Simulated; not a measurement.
**BeTe: single-point calculation**

BeTe (F-43m, 2 atoms in the cell), computed with DFT, PBE, plane waves, PAW, spin-polarised.

The structure derives from an entry of the Crystallography Open Database. Figures and captions count atoms from 1; the log counts them from 0 in places.

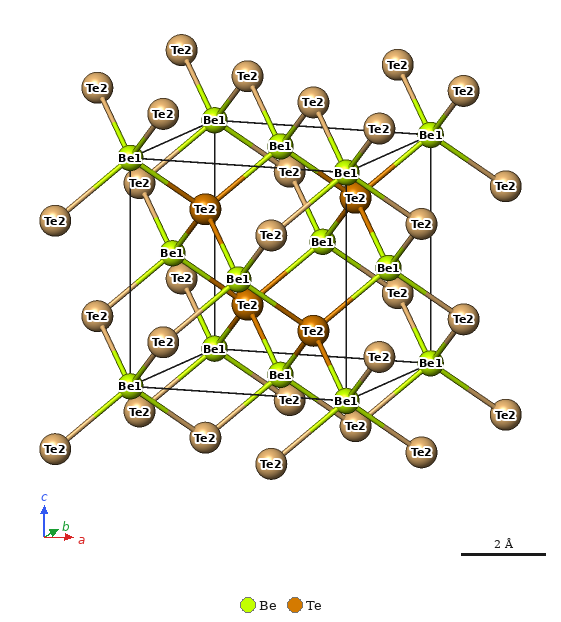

The structure (ball-and-stick view of the cell 4 times as large as that of the calculation, set on its symmetry axes, seen slightly off an axis; neighbours outside the cell are drawn fainter; atoms are numbered from 1 in the order of the input).

**Results in brief**

```csv
quantity,value
outcome,converged
space group (tolerance 0.01 Å),F-43m (216)
electrons treated,18
free energy,−7073.4079 eV
Fermi energy,9.060 eV
gap on the k-point mesh,1.86 eV
net moment of the cell,0.00 μB
integrated absolute moment,0.00 μB
pressure,4.28 GPa
largest force (length of the vector),under 0.001 eV/Å
hardware,"1 thread of Arm Neoverse V2, 24 GiB of memory available, shared host"
wall time,5.3 s
peak memory,0.3 GiB
```

**Remarks**

Settings chosen away from the usual ones: magnetization set to {"spin_polarized": true}; scf.occupations.method set to cold (from gaussian); scf.occupations.width set to 0.05 (from 0.02). Warnings of the run: some starting moments were not kept; the state was not tested for a lower one.

**Input file**
```yaml
crystal:
  lattice:
    - [0.0, 2.77, 2.77]
    - [2.77, 0.0, 2.77]
    - [2.77, 2.77, 0.0]
  atoms:
    - { symbol: Be, position: [0.0, 0.0, 0.0], spin: 3.0 }
    - { symbol: Te, position: [0.25, 0.25, 0.25], spin: 1.0 }
basis:
  ecutwfc: 420
kpoints:
  mp_grid: { grid: [8, 8, 8] }
hamiltonian:
  xc: pbe
scf:
  occupations: { method: cold, width: 0.05 }
output:
  forces: true
  eigenvalues: true
  stress: true
magnetization:
  spin_polarized: true
```

Launched with:
```bash
dft run input.yaml --threads 1 --pin off --max-ram 2560MiB --backend cpu --events-out ev --progress --plain --runs-dir out
```

**Output**
```
Engine: dft, aarch64-unknown-linux-gnu
Pseudopotentials: kind: paw
Pseudopotential: Be, paw, valence charge 2, recommended cutoff 420 eV (normal), Be.paw
Pseudopotential: Te, paw, valence charge 16, recommended cutoff 420 eV (normal), Te.paw
Functional definition: PBE
  parameter kappa = 0.804
  parameter beta = 0.06672455060314922
  exchange = pbe_x(kappa = kappa, mu = beta*pi^2/3)
  correlation = pbe_c(beta = beta)
Crystal: 2 atoms, lattice volume = 42.508 Å³
Basis set: ecut = 420 eV, 869 PW (Γ), exchange–correlation on 54×54×54 points (8 copies of the dense FFT grid, shifted against one another)
Bands: 15, of which v1, the nominal top of the filled ones, is band 9 counted from 1 (8 counted from 0)
Symmetry: 24 space group operations
Space group: F-43m (ITA 216), of the structure as read, at distance tolerance 3.5e-5 Å
Magnetic group: BNS 216.74 (UNI 1576), of the structure as read, at distance tolerance 3.5e-5 Å
k-points: 29 of 512 (time reversal used)
Non-local potential: Be, projectors of the file, l = 0: 2, l = 1: 2, l = 2: 1
Non-local potential: Te, projectors of the file, l = 0: 2, l = 1: 2, l = 2: 2, l = 3: 2
PAW form: soft (Blöchl's): semilocal exchange-correlation on the pseudo side does not see the compensation charge
PAW one-centre angular grid: Be, 110 points (default); XC on 64 Gauss nodes
PAW one-centre angular grid: Te, 590 points (default); XC on 64 Gauss nodes
Initial density: superposition of atomic densities (chi_scale 0.1, normalization cell)
Starting moments: Σ|m| = 4 μB on 2 of 2 sites
Initial wavefunctions: pseudopotential atomic-orbital guess
Functional: x = pbe(κ = 0.804, μ = 0.2195149727645171), c = pbe(β = 0.06672455060314922)
iter 1 solved again at ethr=2.60e-3 eV; its pass at ethr=3.10e-3 eV (dr2=4.68e-1 eV) is discarded
SCF iter   1: F=—  HF=-7072.468525 eV  |F-HF|=—  |Δ(HF+E_count)|=         —  Δρ=5.69e-2 (↑5.40e-2 ↓5.69e-2)  dr2=4.81e-1  dr2_m=1.11e0  M=0.000 μB ∫|m|=0.432 μB  β_m=0.30  ethr=2.60e-3  ⟨swp⟩=1.0  Hψ=6628  notcnv=0
preconditioner: auto → none  [insulator: Δε(μ)=0.686 eV  Ē_g=12.237 eV  σ=0.050 eV  W_gap=1.00  n_scr=14 (ndim 8)  ℏωp=16.1 eV  f_vac=0.000  D(μ)=0.00/eV (n_scr^D=0)  ε∞_Penn≈2.7]
SCF iter   2: F=—  HF=-7072.913983 eV  |F-HF|=—  |Δ(HF+E_count)|=   4.45e-1  S|Δr|=    0.00e0  Δρ=3.97e-2 (↑3.75e-2 ↓3.97e-2)  dr2=1.84e-1  dr2_m=5.45e-1  M=0.000 μB ∫|m|=0.327 μB  β_m=0.30  ethr=2.60e-3  ⟨swp⟩=2.0  Hψ=1216  notcnv=0
SCF iter   3: F=—  HF=-7073.130692 eV  |F-HF|=—  |Δ(HF+E_count)|=   2.17e-1  S|Δr|=    0.00e0  Δρ=2.63e-2 (↑2.63e-2 ↓2.61e-2)  dr2=9.00e-3  dr2_m=2.66e-1  M=0.000 μB ∫|m|=0.251 μB  β_m=0.30  ethr=1.02e-3  ⟨swp⟩=2.7  Hψ=1437  notcnv=0
SCF iter   4: F=—  HF=-7073.257056 eV  |F-HF|=—  |Δ(HF+E_count)|=   1.26e-1  S|Δr|=    0.00e0  Δρ=1.84e-2 (↑1.84e-2 ↓1.83e-2)  dr2=1.42e-3  dr2_m=1.31e-1  M=0.000 μB ∫|m|=0.204 μB  β_m=0.30  ethr=5.00e-5  ⟨swp⟩=2.2  Hψ=1349  notcnv=0  defer=3
SCF iter   5: F=—  HF=-7073.325225 eV  |F-HF|=—  |Δ(HF+E_count)|=   6.82e-2  S|Δr|=    0.00e0  Δρ=1.30e-2 (↑1.30e-2 ↓1.29e-2)  dr2=1.73e-4  dr2_m=6.49e-2  M=0.000 μB ∫|m|=0.165 μB  β_m=0.30  ethr=7.90e-6  ⟨swp⟩=2.0  Hψ=1449  notcnv=0  defer=5
SCF iter   6: F=—  HF=-7073.361689 eV  |F-HF|=—  |Δ(HF+E_count)|=   3.65e-2  S|Δr|=    0.00e0  Δρ=9.17e-3 (↑9.08e-3 ↓9.17e-3)  dr2=1.60e-5  dr2_m=3.25e-2  M=0.000 μB ∫|m|=0.133 μB  β_m=0.30  ethr=9.61e-7  ⟨swp⟩=2.8  Hψ=1778  notcnv=0  defer=7
SCF iter   7: F=—  HF=-7073.381546 eV  |F-HF|=—  |Δ(HF+E_count)|=   1.99e-2  S|Δr|=    0.00e0  Δρ=6.53e-3 (↑6.47e-3 ↓6.53e-3)  dr2=8.10e-6  dr2_m=1.65e-2  M=0.000 μB ∫|m|=0.107 μB  β_m=0.30  ethr=8.91e-8  ⟨swp⟩=3.5  Hψ=1774  notcnv=0  defer=7
Mixer restart at iter 7: flushing history
spin-set hold released at iteration 7 (site moments contracting): the magnetisation degrees of freedom join the quasi-Newton model from the next iteration; the mixer history was flushed
SCF iter   8: F=—  HF=-7073.392548 eV  |F-HF|=—  |Δ(HF+E_count)|=   1.10e-2  S|Δr|=    0.00e0  Δρ=4.69e-3 (↑4.63e-3 ↓4.69e-3)  dr2=7.37e-6  dr2_m=8.46e-3  M=0.000 μB ∫|m|=0.086 μB  β_m=0.65  ethr=4.50e-8  ⟨swp⟩=3.0  Hψ=1648  notcnv=0  defer=7
SCF iter   9: F=—  HF=-7073.407236 eV  |F-HF|=—  |Δ(HF+E_count)|=   1.47e-2  S|Δr|=    0.00e0  Δρ=6.54e-4 (↑6.54e-4 ↓5.81e-4)  dr2=4.80e-6  dr2_m=1.48e-4  M=0.000 μB ∫|m|=0.021 μB  β_m=0.82  ethr=4.10e-8  ⟨swp⟩=4.0  Hψ=2116  notcnv=0  defer=9
SCF iter  10: F=—  HF=-7073.407784 eV  |F-HF|=—  |Δ(HF+E_count)|=   5.48e-4  S|Δr|=    0.00e0  Δρ=2.04e-4 (↑5.58e-5 ↓2.04e-4)  dr2=2.41e-5  dr2_m=6.03e-6  M=0.000 μB ∫|m|=0.004 μB  β_m=0.75  ethr=2.67e-8  ⟨swp⟩=3.0  Hψ=1594  notcnv=0  defer=9
SCF iter  11: F=—  HF=-7073.407949 eV  |F-HF|=—  |Δ(HF+E_count)|=   1.65e-4  S|Δr|=    0.00e0  Δρ=6.37e-5 (↑6.37e-5 ↓2.42e-5)  dr2=3.01e-6  dr2_m=5.56e-7  M=0.000 μB ∫|m|=0.001 μB  β_m=0.65  ethr=2.67e-8  ⟨swp⟩=2.2  Hψ=1413  notcnv=0  defer=9
SCF iter  12: F=—  HF=-7073.407950 eV  |F-HF|=—  |Δ(HF+E_count)|=   5.71e-7  S|Δr|=    0.00e0  Δρ=1.83e-5 (↑1.83e-5 ↓8.54e-6)  dr2=2.02e-7  dr2_m=5.65e-8  M=0.000 μB ∫|m|=0.000 μB  β_m=0.75  ethr=1.67e-8  ⟨swp⟩=2.5  Hψ=1235  notcnv=0  defer=9
SCF iter  13: F=—  HF=-7073.407950 eV  |F-HF|=—  |Δ(HF+E_count)|=   1.23e-7  S|Δr|=    0.00e0  Δρ=3.44e-6 (↑3.44e-6 ↓3.07e-6)  dr2=4.69e-9  dr2_m=3.52e-9  M=0.000 μB ∫|m|=0.000 μB  β_m=0.85  ethr=5.56e-10  ⟨swp⟩=6.4  Hψ=3962  notcnv=0
SCF iter  14: F=—  HF=-7073.407950 eV  |F-HF|=—  |Δ(HF+E_count)|=   1.06e-8  S|Δr|=    0.00e0  Δρ=3.41e-7 (↑3.41e-7 ↓2.68e-7)  dr2=1.77e-11  dr2_m=3.40e-11  M=0.000 μB ∫|m|=0.000 μB  β_m=0.93  ethr=2.61e-11  ⟨swp⟩=4.0  Hψ=2281  notcnv=0
SCF iter  15: F=-7073.407950 eV  HF=-7073.407950 eV  |F-HF|=0.00e0  |Δ(HF+E_count)|=  1.25e-10  S|Δr|=    0.00e0  Δρ=2.49e-8 (↑2.06e-8 ↓2.49e-8)  dr2=1.20e-13  dr2_m=1.84e-13  M=0.000 μB ∫|m|=0.000 μB  ethr=1.00e-12  ⟨swp⟩=2.0  Hψ=1624  notcnv=0
SCF 1 converged in 15 iterations: F = -7073.407950 eV  dr2 = 1.20e-13
  greatest PAW one-centre occupation: 0.998 electrons in one spin orbital (limit 2), on the Te atom at site 1 (counted from 0), in its partial waves of l = 2
```

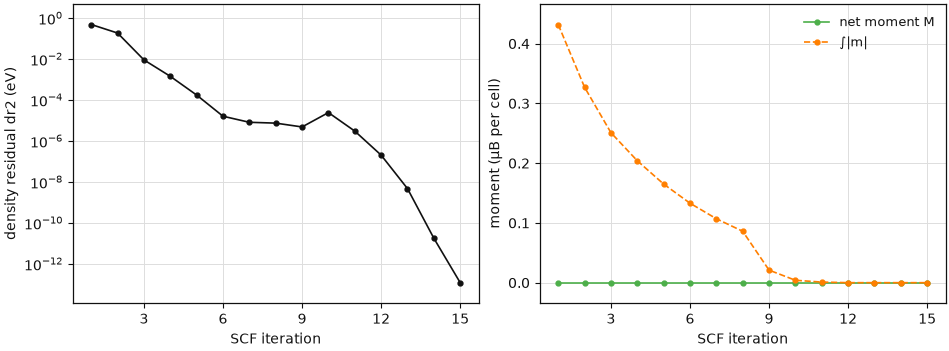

Convergence of the self-consistent field: density residual dr2 and magnetic moment against the SCF iteration. The residual comes down, with one marked jump up, by a factor of about 5, at step 10. The net moment stays at 0.0 μB per cell, and ∫|m| falls to zero.

```
WARN: the starting moments were not kept: the SCF closed with an absolute magnetisation of 5.6e-7 μB, where they sum to 4 μB in size (2 sites). That is at most 0.1 of that sum. Measured as dr2_m measures the in/out step, that magnetisation stands 4.4e-14 eV from none, at or under the dr2_threshold of 1.0e-7 eV: it is no larger than a step whose dr2_m would equal this threshold. The system may hold no moment; this SCF shows only that its start led to no more than that. To try another start: raise the starting moments (crystal.atoms[].spin, magnetization.per_species, magnetization.initial_magnetization, or on a non-collinear deck that types none of these the spinor_matrix: blocks that start its atoms; where the total moment is fixed, keep their sum and leave initial_magnetization as it is; typed ones take the place of any that the run laid by itself, positive ones on a crystal's lanthanoids without a Hubbard term where scf.initial_density.shell_occupations: [] is typed) or, if the notice of its spin-set hold's release reads "site moments contracting" or "site moments show no strong build", lengthen the hold (scf.mixing.spin_hold: { on: { confirm: 4 } }). Each may lead to a state that holds a moment. A second SCF, from the converged charge density, with the starting moments and any scf.initial_density.shell_occupations laid on it anew, would have followed, and was not run: the deck does not ask for one (magnetization.retry_lost_moments is false, the default). To let it run, set magnetization.retry_lost_moments: true and run the deck again, where that key's refused combinations let it; where memory then withholds it, that run's warning says so.
this state was not tested for a lower state beside it, because cold or Methfessel-Paxton smearing, or corrected tetrahedra, fill the levels in a way that the test cannot read (fill_not_monotonic; see scf.lower_state_search)
SCF converged after 15 iterations
Magnetization: 0.0000 μB (9.0000 up, 9.0000 down)
Absolute magnetization: 0.0000 μB (∫|ρ↑−ρ↓|, with the PAW one-centre terms)
Spin contamination: 0.0000 ħ² per cell (⟨S²⟩ above its minimum at these occupations)
Per-site moments (μB) at R_I (Å): [(5.803099574320574e-8, 0.9895422769991943), (6.154779969893263e-8, 0.9895422769991943)]
Free energy (F): -7073.407950 eV
Harris-Foulkes:  -7073.407950 eV  (|F-HF|=0.00e0)
Internal energy: -7073.407950 eV  (E = F + TS)
E sigma→0 (E₀):  -7073.407950 eV
Fermi energy:    9.060284 eV
Step filling:    the computed levels leave a gap of 1.8637 eV = 37.3 smearing widths at the electron count; against every level under it full and every level over it empty, smearing changes F+E_penalty+E_count by +3.89e-157 meV and its σ→0 estimate by -1.57e-152 meV
--- Per-component energies (eV) ---
  E_band       = -258.281660
  E_kinetic    = 201.198664
  E_local      = -1327.246345  (includes V_loc(G=0)·N_el)
  E_nonlocal   = -304.903583
  E_hartree    = 840.252569
  E_xc         = -143.943429
  E_vxc        = -124.905267  (∫ρ·V_xc dr)
  E_paw        = -4722.849820  (= ΣΔE_a)
  E_vpaw       = -382.930045  (= ΣTr[D̂ρ^β])
  E_aug_tail   = -0.000212  (compensation charges beyond the density's cutoff)
  E_ewald      = -1615.915793
  E_smearing   = 0.000000  (= −TS)
  E_closure    = -0.000000  (closes the sum)
  Σ components = -7073.407950   (vs F -7073.407950, Δ=0.00e0)
--- Forces (eV/Å), atoms counted from 1 ---
  atom   1  Be     0.00000000     0.00000000    -0.00000000
  atom   2  Te     0.00000000    -0.00000000     0.00000000
  max |Σ_I F_I| component: 2.45e-16 eV/Å
--- Stress (GPa, compression-positive) ---
        4.276880       0.000000       0.000000
        0.000000       4.276880       0.000000
       -0.000000       0.000000       4.276880
  P = ⅓ Tr σ = 4.2769 GPa (42.769 kbar)
--- Band table (eV; the first three rows and the last of 58) ---
  k-point 0 ↑: bands = ["-28.2471", "-28.2471", "-28.2471", "-28.2315", "-28.2315", "-4.5414", "8.0931", "8.0931", "8.0931", "11.6790", "11.6790", "11.6790", "12.2873", "16.4721", "18.6640"]
  k-point 1 ↑: bands = ["-28.2467", "-28.2465", "-28.2465", "-28.2314", "-28.2314", "-4.3831", "6.7163", "7.8362", "7.8362", "11.7242", "12.0486", "12.0486", "13.5110", "16.8925", "17.5728"]
  k-point 2 ↑: bands = ["-28.2458", "-28.2452", "-28.2452", "-28.2311", "-28.2311", "-3.9437", "4.6065", "7.3648", "7.3648", "11.5340", "12.6047", "12.6047", "15.3884", "17.2327", "17.2780"]
  k-point 28 ↓: bands = ["-28.2442", "-28.2435", "-28.2389", "-28.2325", "-28.2296", "-2.4924", "3.2972", "4.1376", "4.6506", "13.4243", "13.6324", "13.7721", "14.5002", "19.3830", "20.2134"]
```

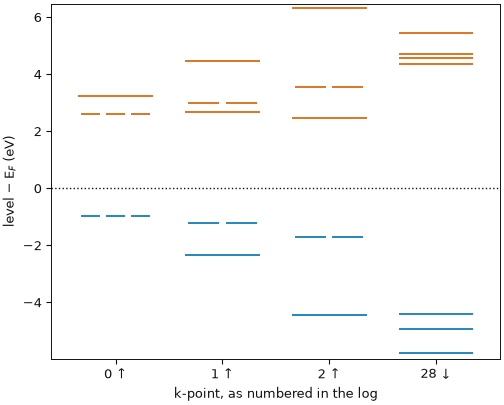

Kohn–Sham levels near the Fermi level (dotted) at the few k-points that the log prints; levels within 0.02 eV of each other stand side by side. Among these points the highest filled and lowest empty levels are 3.44 eV apart; the gap on the full mesh, 1.86 eV, has an edge at a point that isn't printed.
